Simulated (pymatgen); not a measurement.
# Site occupancy in a powder pattern: Mn for Mg in LiMg

LiMg, orthorhombic, space group Amm2 (No. 38), with a = 4.922 Å, b = 3.302 Å and c = 14.817 Å (computed by DFT). Kinematic patterns for neutrons of 1.5402 Å, with 30 % of the Mg atoms replaced at random by Mn. Each pattern is scaled to its strongest line.

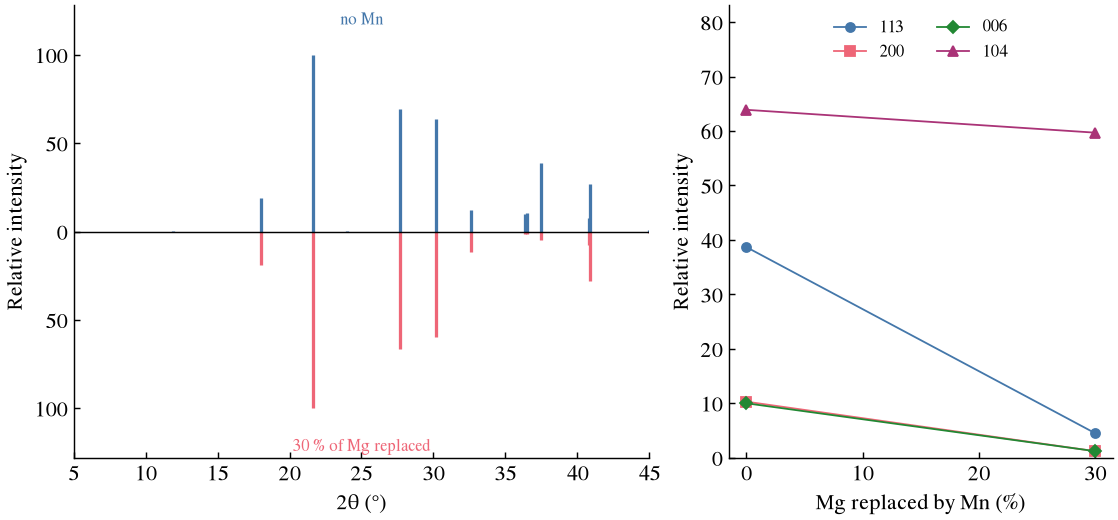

(113) at 37.48° changes most, from 39 % of the strongest line to 4 %. For neutrons Mg has a scattering length of 5.4 fm and Mn one of −3.7 fm, so the site's average goes to 2.6 fm. The cell was kept fixed, so the lines stay where they are; in a real solid solution the lattice constants would change too and shift them. Whether LiMg takes this structure at room conditions isn't tested here.

Run times and hardware (pymatgen, neutron powder pattern, LiMg): 2 runs, 3.1 to 3.3 s each, on 1 thread of AMD EPYC 7R43 (Zen 3), shared host.
